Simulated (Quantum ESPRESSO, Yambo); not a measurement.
SnO2 (Cassiterite), treated twice.

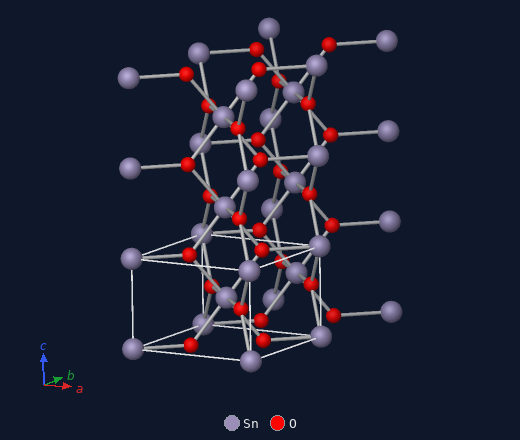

The structure (tin purple, oxygen red). 1×2×3 cells are drawn. Some periodic images of atoms are drawn too.

```xyz
6
Lattice="4.7380 0.0000 0.0000 0.0000 4.7380 0.0000 0.0000 0.0000 3.1865" Properties=species:S:1:pos:R:3 pbc="T T T"
Sn    0.0000    0.0000    0.0000
Sn    2.3690    2.3690    1.5933
O     1.4550    1.4550    0.0000
O     0.9140    3.8240    1.5933
O     3.2830    3.2830    0.0000
O     3.8240    0.9140    1.5933
```

The cell and positions come from the Crystallography Open Database and are kept as given unless a step says otherwise.

The first (Yambo, G0W0 on PBE, norm-conserving files, 4×4×4 mesh, 121 bands, screening to 122.5 eV, Godby-Needs plasmon pole) moved the gap on the mesh from 1.29 eV to 2.73 eV.

**Question.** What gap does the second give (Yambo, one-shot Hartree-Fock on PBE, norm-conserving files, 4×4×4 mesh, 121 bands, static)?

11.02 eV, that is +8.30 eV from the first. Without screening, exchange opens the gap far too much.

The 4×4×4 mesh is coarse for this cell, which bears on the long-range parts of exchange and screening.

The many-body steps are scalar-relativistic: spin-orbit coupling is not in them.

Wall times in the study that this comes from, which may hold more runs than are used here (SnO2, 6 atoms, cutoff 84 Ry), all on 4 MPI ranks of Arm Neoverse V1, shared host:

| program | run | level | k-mesh | bands | wall time |
| --- | --- | --- | --- | --- | --- |
| Quantum ESPRESSO's pw.x | SCF | PBE | 4×4×6 | – | 36 s |
| Quantum ESPRESSO's pw.x | states at fixed density | PBE | 4×4×4 | 247 | 1.8 min |

Each time is that of one step. Some steps read the files of earlier runs, which need not all be listed here.

[Paths, hosts, dates, memory and timing lines, banners, echoed tables and standing remarks are left out of the program output.]

[Logs are printed without paths, hosts, clocks, repeated set-up lines and the standing remarks that a program may print on its own settings, such as how far it seeks lower states.]

[Runs of the session that timed out or met a known fault of the program may be left out.]

[Hosts, paths, dates, database ids (printed as entryN), source tags and the programs' standing remarks are cut or masked in the printed files.]

[This study's Quantum ESPRESSO runs used version 7.5.]
